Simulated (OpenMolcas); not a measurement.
**Multiconfigurational calculation, with input and output: Rh⁵⁺**

System: Rh⁵⁺.
Method: state-averaged SS-CASPT2, IPEA shift 0.5, imaginary shift 0.5 hartree, closed shells 4s 4p correlated, active space 4 electrons in the shell 4d, basis ANO-R3, X2C scalar Hamiltonian, spin-orbit coupling by RASSI with atomic mean-field integrals (OpenMolcas).

### Output (extracts)
```
--- CASPT2 ---
Orbital specifications:
      -----------------------

      Symmetry species                           1   2
                                                ag  au
      Frozen orbitals                            8   6
      Inactive orbitals                          1   3
      Active orbitals                            5   0
      Secondary orbitals                        37  41
      Deleted orbitals                           0   0
      Number of basis functions                 51  50
Type of calculation                        MS-CASPT2
      Fock operator                              state-specific
      IPEA shift                                 0.50
      Real shift                                 0.00
      Imaginary shift                            0.50
      The input orbitals will be transformed to quasi-canonical
Reference energy:       -4775.4321276826
      E2 (Non-variational):      -0.3711109799
      Shift correction:          -0.0018755692
      E2 (Variational):          -0.3729865490
      Total energy:           -4775.8051142317
      Residual norm:              0.0000000425
      Reference weight:           0.95398
      Contributions to the CASPT2 correlation energy
      Active & Virtual Only:         -0.0409770615
      One Inactive Excited:          -0.1882057493
      Two Inactive Excited:          -0.1419281690
Reference energy:       -4775.4321276826
      E2 (Non-variational):      -0.3710725941
      Shift correction:          -0.0018740952
      E2 (Variational):          -0.3729466893
      Total energy:           -4775.8050743719
      Residual norm:              0.0000000422
      Reference weight:           0.95399
      Contributions to the CASPT2 correlation energy
      Active & Virtual Only:         -0.0409768960
      One Inactive Excited:          -0.1881667500
      Two Inactive Excited:          -0.1419289480
::    CASPT2 Root  1     Total energy:  -4775.80511423
::    CASPT2 Root  2     Total energy:  -4775.80507437
::    CASPT2 Root  3     Total energy:  -4775.80511750
::    CASPT2 Root  4     Total energy:  -4775.80513711
::    CASPT2 Root  5     Total energy:  -4775.80507830
::    MS-CASPT2 Root  1     Total energy:  -4775.80515440
::    MS-CASPT2 Root  2     Total energy:  -4775.80513495
::    MS-CASPT2 Root  3     Total energy:  -4775.80510733
::    MS-CASPT2 Root  4     Total energy:  -4775.80508075
::    MS-CASPT2 Root  5     Total energy:  -4775.80504408
--- CASPT2 ---
Orbital specifications:
      -----------------------

      Symmetry species                           1   2
                                                ag  au
      Frozen orbitals                            8   6
      Inactive orbitals                          1   3
      Active orbitals                            5   0
      Secondary orbitals                        37  41
      Deleted orbitals                           0   0
      Number of basis functions                 51  50
Type of calculation                        MS-CASPT2
      Fock operator                              state-specific
      IPEA shift                                 0.50
      Real shift                                 0.00
      Imaginary shift                            0.50
      The input orbitals will be transformed to quasi-canonical
Reference energy:       -4775.3343332740
      E2 (Non-variational):      -0.3813923257
      Shift correction:          -0.0020110622
      E2 (Variational):          -0.3834033878
      Total energy:           -4775.7177366618
      Residual norm:              0.0000000388
      Reference weight:           0.95211
      Contributions to the CASPT2 correlation energy
      Active & Virtual Only:         -0.0447843176
      One Inactive Excited:          -0.1997067601
      Two Inactive Excited:          -0.1369012480
Reference energy:       -4775.3343332740
      E2 (Non-variational):      -0.3809287209
      Shift correction:          -0.0019949382
      E2 (Variational):          -0.3829236591
      Total energy:           -4775.7172569331
      Residual norm:              0.0000000357
      Reference weight:           0.95229
      Contributions to the CASPT2 correlation energy
      Active & Virtual Only:         -0.0444896763
      One Inactive Excited:          -0.1995736781
      Two Inactive Excited:          -0.1368653666
::    CASPT2 Root  1     Total energy:  -4775.71773666
::    CASPT2 Root  2     Total energy:  -4775.71725693
::    CASPT2 Root  3     Total energy:  -4775.71750013
::    CASPT2 Root  4     Total energy:  -4775.71762479
::    CASPT2 Root  5     Total energy:  -4775.71784778
::    CASPT2 Root  6     Total energy:  -4775.71744144
::    CASPT2 Root  7     Total energy:  -4775.71730465
::    CASPT2 Root  8     Total energy:  -4775.71736509
::    CASPT2 Root  9     Total energy:  -4775.71736108
::    CASPT2 Root 10     Total energy:  -4775.71738364
::    CASPT2 Root 11     Total energy:  -4775.71749234
::    CASPT2 Root 12     Total energy:  -4775.71015747
::    CASPT2 Root 13     Total energy:  -4775.71015597
::    CASPT2 Root 14     Total energy:  -4775.71015885
::    CASPT2 Root 15     Total energy:  -4775.70702341
::    CASPT2 Root 16     Total energy:  -4775.70740430
::    CASPT2 Root 17     Total energy:  -4775.70756895
::    CASPT2 Root 18     Total energy:  -4775.70729903
::    CASPT2 Root 19     Total energy:  -4775.70706916
::    CASPT2 Root 20     Total energy:  -4775.70687948
::    CASPT2 Root 21     Total energy:  -4775.70721017
::    CASPT2 Root 22     Total energy:  -4775.69947102
::    CASPT2 Root 23     Total energy:  -4775.69973590
::    CASPT2 Root 24     Total energy:  -4775.69958584
::    CASPT2 Root 25     Total energy:  -4775.69969941
::    CASPT2 Root 26     Total energy:  -4775.69937403
::    CASPT2 Root 27     Total energy:  -4775.69977145
::    CASPT2 Root 28     Total energy:  -4775.69973568
::    CASPT2 Root 29     Total energy:  -4775.69965502
::    CASPT2 Root 30     Total energy:  -4775.69964433
--- CASPT2 ---
Orbital specifications:
      -----------------------

      Symmetry species                           1   2
                                                ag  au
      Frozen orbitals                            8   6
      Inactive orbitals                          1   3
      Active orbitals                            5   0
      Secondary orbitals                        37  41
      Deleted orbitals                           0   0
      Number of basis functions                 51  50
Type of calculation                        MS-CASPT2
      Fock operator                              state-specific
      IPEA shift                                 0.50
      Real shift                                 0.00
      Imaginary shift                            0.50
      The input orbitals will be transformed to quasi-canonical
Reference energy:       -4775.2854360697
      E2 (Non-variational):      -0.3875807252
      Shift correction:          -0.0020916319
      E2 (Variational):          -0.3896723571
      Total energy:           -4775.6751084268
      Residual norm:              0.0000000413
      Reference weight:           0.95093
      Contributions to the CASPT2 correlation energy
      Active & Virtual Only:         -0.0465244293
      One Inactive Excited:          -0.2068116303
      Two Inactive Excited:          -0.1342446655
Reference energy:       -4775.2854360697
      E2 (Non-variational):      -0.3875749281
      Shift correction:          -0.0020863235
      E2 (Variational):          -0.3896612516
      Total energy:           -4775.6750973213
      Residual norm:              0.0000000431
      Reference weight:           0.95097
      Contributions to the CASPT2 correlation energy
      Active & Virtual Only:         -0.0465128562
      One Inactive Excited:          -0.2066193874
      Two Inactive Excited:          -0.1344426845
::    CASPT2 Root  1     Total energy:  -4775.67510843
::    CASPT2 Root  2     Total energy:  -4775.67509732
::    CASPT2 Root  3     Total energy:  -4775.67515668
::    CASPT2 Root  4     Total energy:  -4775.67523412
::    CASPT2 Root  5     Total energy:  -4775.67506702
::    CASPT2 Root  6     Total energy:  -4775.67508325
::    CASPT2 Root  7     Total energy:  -4775.67583504
::    CASPT2 Root  8     Total energy:  -4775.67470083
::    CASPT2 Root  9     Total energy:  -4775.67571298
::    CASPT2 Root 10     Total energy:  -4775.67568220
::    CASPT2 Root 11     Total energy:  -4775.67499019
::    CASPT2 Root 12     Total energy:  -4775.67576055
::    CASPT2 Root 13     Total energy:  -4775.67508453
::    CASPT2 Root 14     Total energy:  -4775.67051500
::    CASPT2 Root 15     Total energy:  -4775.67074024
::    CASPT2 Root 16     Total energy:  -4775.67072082
::    CASPT2 Root 17     Total energy:  -4775.67003591
::    CASPT2 Root 18     Total energy:  -4775.67064859
::    CASPT2 Root 19     Total energy:  -4775.67028695
::    CASPT2 Root 20     Total energy:  -4775.67115217
::    CASPT2 Root 21     Total energy:  -4775.67064214
::    CASPT2 Root 22     Total energy:  -4775.66967136
::    CASPT2 Root 23     Total energy:  -4775.65343493
::    CASPT2 Root 24     Total energy:  -4775.64093887
::    CASPT2 Root 25     Total energy:  -4775.64069730
::    CASPT2 Root 26     Total energy:  -4775.64082282
::    CASPT2 Root 27     Total energy:  -4775.64067121
::    CASPT2 Root 28     Total energy:  -4775.64089520
::    CASPT2 Root 29     Total energy:  -4775.61993458
::    CASPT2 Root 30     Total energy:  -4775.62143146
```

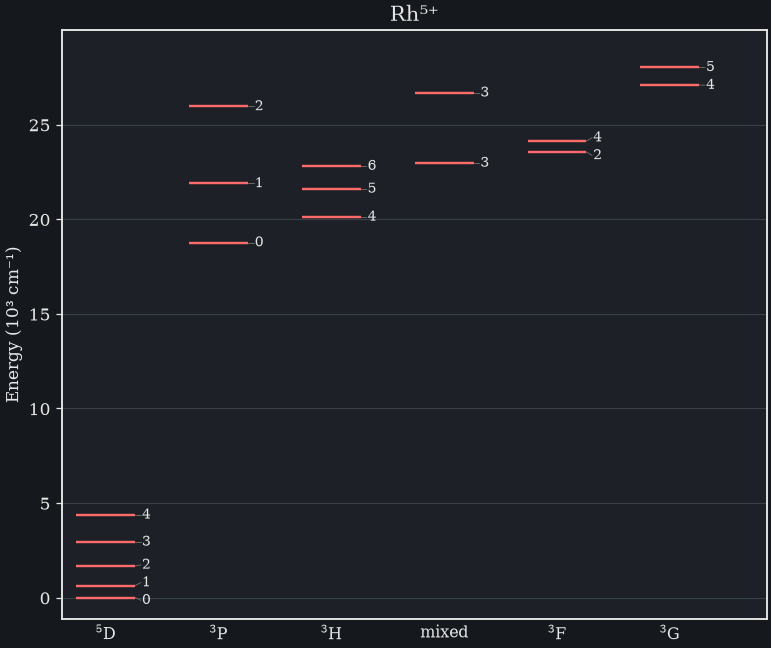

Figure 1. Level diagram of Rh VI (Rh⁵⁺). The lowest level is 4d⁴ ⁵D₀. The first excited level, 4d⁴ ⁵D₁, lies at 635 cm⁻¹. The ground term spreads over 4,380 cm⁻¹ in the order J = 0, 1, 2, 3, 4, a normal multiplet. All levels drawn have even parity, so no electric dipole line joins them. The leading LS term holds 85 % of a level on average, 96 % of the ground level. Spin-orbit coupling puts the ground level 3,210 cm⁻¹ below the lowest spin-free term.

```
Configuration                Level  E (cm⁻¹)  LS purity (%)
          4d⁴                  ⁵D₀         0             96
          4d⁴                  ⁵D₁       635             98
          4d⁴                  ⁵D₂     1,673             99
          4d⁴                  ⁵D₃     2,942             99
          4d⁴                  ⁵D₄     4,376             98
          4d⁴                  ³P₀    18,760             90
          4d⁴                  ³H₄    20,120             79
          4d⁴                  ³H₅    21,600             89
          4d⁴                  ³P₁    21,890             96
          4d⁴                  ³H₆    22,810             95
          4d⁴  J = 3 (even, mixed)    22,970             54
          4d⁴                  ³F₂    23,550             96
          4d⁴                  ³F₄    24,130             62
          4d⁴                  ³P₂    25,960             91
          4d⁴  J = 3 (even, mixed)    26,680             54
          4d⁴                  ³G₄    27,090             66
          4d⁴                  ³G₅    28,020             89
```

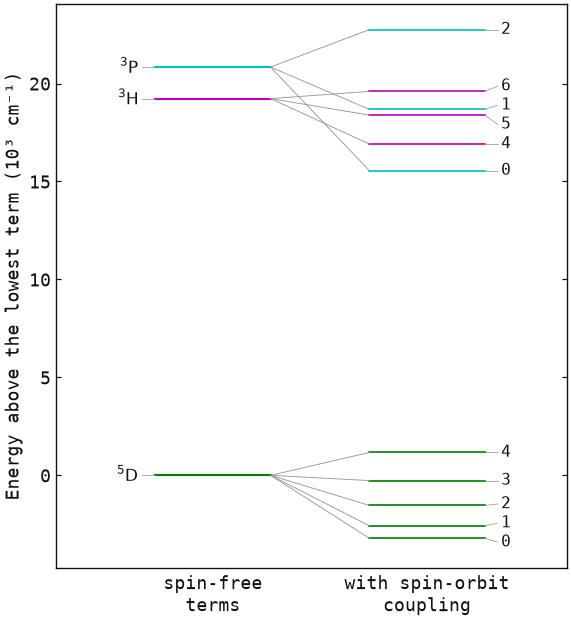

Figure 2. Terms of Rh⁵⁺ without and with spin-orbit coupling; numbers at the right are J. ⁵D (at 0) splits over 4,380 cm⁻¹ into J = 0, 1, 2, 3, 4 from the bottom up (normal); ³H (at 19,200 cm⁻¹) splits over 2,680 cm⁻¹ into J = 4, 5, 6 from the bottom up (normal); ³P (at 20,800 cm⁻¹) splits over 7,200 cm⁻¹ into J = 0, 1, 2 from the bottom up (normal). The ground level lies 3,210 cm⁻¹ below the lowest term.

### The input
```
&GATEWAY
Coord
1

Rh 0.0 0.0 0.0
Basis=ANO-R3
Group=XYZ
NoMove
AngMom=0.0 0.0 0.0
AMFI
&SEWARD
&RASSCF
FileOrb=start.orb
Symmetry=1
Spin=5
nActEl=4 0 0
Inactive=9 9
Ras2=5 0
CIRoot=5 5 1
SDav=5
CIMx=300
Iter=120 100
PrWF=0.3
OrbListing=Nothing
MaxOrb=0
Atom
>>> COPY $Project.JobIph JOB001
&RASSCF
FileOrb=start.orb
Symmetry=1
Spin=3
nActEl=4 0 0
Inactive=9 9
Ras2=5 0
CIRoot=45 45 1
SDav=45
CIMx=300
Iter=120 100
PrWF=0.3
OrbListing=Nothing
MaxOrb=0
Atom
CIOnly
>>> COPY $Project.JobIph JOB002
&RASSCF
FileOrb=start.orb
Symmetry=1
Spin=1
nActEl=4 0 0
Inactive=9 9
Ras2=5 0
CIRoot=50 50 1
SDav=50
CIMx=300
Iter=120 100
PrWF=0.3
OrbListing=Nothing
MaxOrb=0
Atom
CIOnly
>>> COPY $Project.JobIph JOB003
&RASSI
NrOfJobIphs=3 5 35 35
1 2 3 4 5
1 2 3 4 5 6 7 8 9 10 11 12 13 14 15 16 17 18 19 20 21 22 23 24 25 26 27
28 29 30 31 32 33 34 35
1 2 3 4 5 6 7 8 9 10 11 12 13 14 15 16 17 18 19 20 21 22 23 24 25 26 27
28 29 30 31 32 33 34 35
IphNames
JOB001
JOB002
JOB003
EJob
SpinOrbit
DIPRint=1.0
SOCoupling=1000.0
Subsets=2
MEES
Property=10
'ANGMOM' 1 'ANGMOM' 2 'ANGMOM' 3 'MLTPL  1' 1 'MLTPL  1' 2 'MLTPL  1' 3
'AMFI' 1 'AMFI' 2 'AMFI' 3 'MLTPL  2' 6
SOProperty=3
'ANGMOM' 1 'ANGMOM' 2 'ANGMOM' 3
>>> COPY JOB001 $Project.JobIph
&CASPT2
Multistate=5 1 2 3 4 5
Frozen=8 6
IPEA=0.5
Imaginary=0.5
MaxIter=60
WThr=0.0 0.3 0.05
PrWF=0.5
NoMix
>>> COPY JOB002 $Project.JobIph
&CASPT2
Multistate=35 1 2 3 4 5 6 7 8 9 10 11 12 13 14 15 16 17 18 19 20 21 22
23 24 25 26 27 28 29 30 31 32 33 34 35
Frozen=8 6
IPEA=0.5
Imaginary=0.5
MaxIter=60
WThr=0.0 0.3 0.05
PrWF=0.5
NoMix
>>> COPY JOB003 $Project.JobIph
&CASPT2
Multistate=35 1 2 3 4 5 6 7 8 9 10 11 12 13 14 15 16 17 18 19 20 21 22
23 24 25 26 27 28 29 30 31 32 33 34 35
Frozen=8 6
IPEA=0.5
Imaginary=0.5
MaxIter=60
WThr=0.0 0.3 0.05
PrWF=0.5
NoMix
```

The file start.orb holds starting orbitals from an earlier step. A driver script formed the levels outside the program, from RASSI's spin-orbit matrix and the CASPT2 energies (for multi-state variants, the effective Hamiltonian), averaged over the components of each term or state. The log and the time are those of the CASPT2 step.

Command:
```bash
OMP_NUM_THREADS=1 MOLCAS_MEM=2252 MOLCAS_PROJECT=a pymolcas a.inp > a.log  # once for each step of the input, in one work folder
```

### Summary

| quantity | value |
| --- | --- |
| outcome | converged; degenerate states are split by up to 352 cm⁻¹ |
| lowest level | 4d⁴ ⁵D₀ |
| first excited level | 4d⁴ ⁵D₁, 635 cm⁻¹ |
| energy of the lowest spin-free term | −4775.80510 hartree |
| energy of the lowest spin-orbit level | −4775.81973 hartree |
| CASPT2 correlation energy | −0.3730 hartree |
| largest spread among components of a term | 352.0 cm⁻¹ |
| lowest reference weight | 0.947 |
| hardware | 1 thread of Arm Neoverse V1, 24 GiB of memory available, shared host |
| wall time | 34 s |

### Remarks

The components of ¹F, which symmetry makes degenerate, are split by 352 cm⁻¹ in CASPT2, and those of 7 more by over 50 cm⁻¹. This is an artefact; the levels of such states rest on averages and are uncertain by about as much. The run is of multi-state type; this report uses its single-state energies. Caveats: only configurations of the active space are included; spin-free states above about 56,000 cm⁻¹ are left out of the spin-orbit step; levels of higher terms that fall inside the range are not drawn.
